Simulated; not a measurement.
# Infrared and Raman lines of SnO₂

Cassiterite (SnO₂, space group P4₂/mnm, No. 136), with a = 4.724 Å and c = 3.195 Å. The modes were computed with LDA by linear response. Each line is drawn with a width of 6 cm⁻¹, chosen for the plot; the lines are those of transverse modes, and the longitudinal ones of polar modes lie higher.

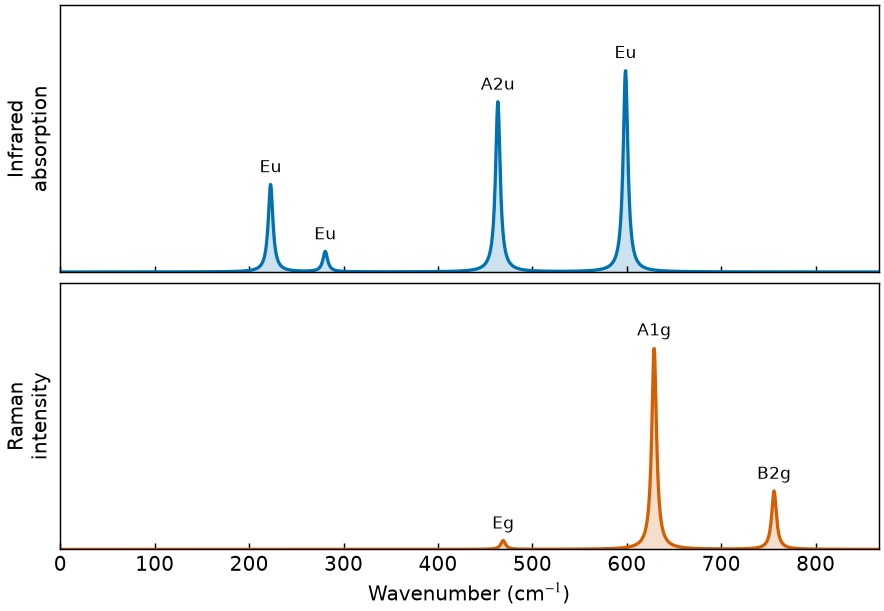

Of the 18 modes at the zone centre three are acoustic. The other 15 lie at 11 frequencies. In the infrared spectrum the Eu mode at 598.6 cm⁻¹ is the strongest. In the Raman spectrum the A1g mode at 628.9 cm⁻¹ stands out. No mode appears in both spectra, as must be in a crystal with inversion symmetry. The modes at 101, 146, 347 and 563 cm⁻¹ have next to no strength in either spectrum.

| frequency (cm⁻¹) | modes | symmetry | infrared (strongest = 100) | Raman (strongest = 100) |
| --- | --- | --- | --- | --- |
| 101.4 | 1 | B1g | 0 | 0.1 |
| 146.4 | 1 | B1u | 0 | 0 |
| 222.7 | 2 | Eu | 43 | 0 |
| 280.6 | 2 | Eu | 10 | 0 |
| 347.1 | 1 | A2g | 0 | 0 |
| 463.4 | 1 | A2u | 84 | 0 |
| 469.0 | 2 | Eg | 0 | 4.4 |
| 562.9 | 1 | B1u | 0 | 0 |
| 598.6 | 2 | Eu | 100 | 0 |
| 628.9 | 1 | A1g | 0 | 100 |
| 755.9 | 1 | B2g | 0 | 29 |

Measured cost: 4.2 min on 8 threads of Arm Neoverse V2, shared host (DFPT phonons and Raman tensors, LDA, SnO2, 6 atoms, k-mesh 4×4×8, cutoff 1142.9 eV).
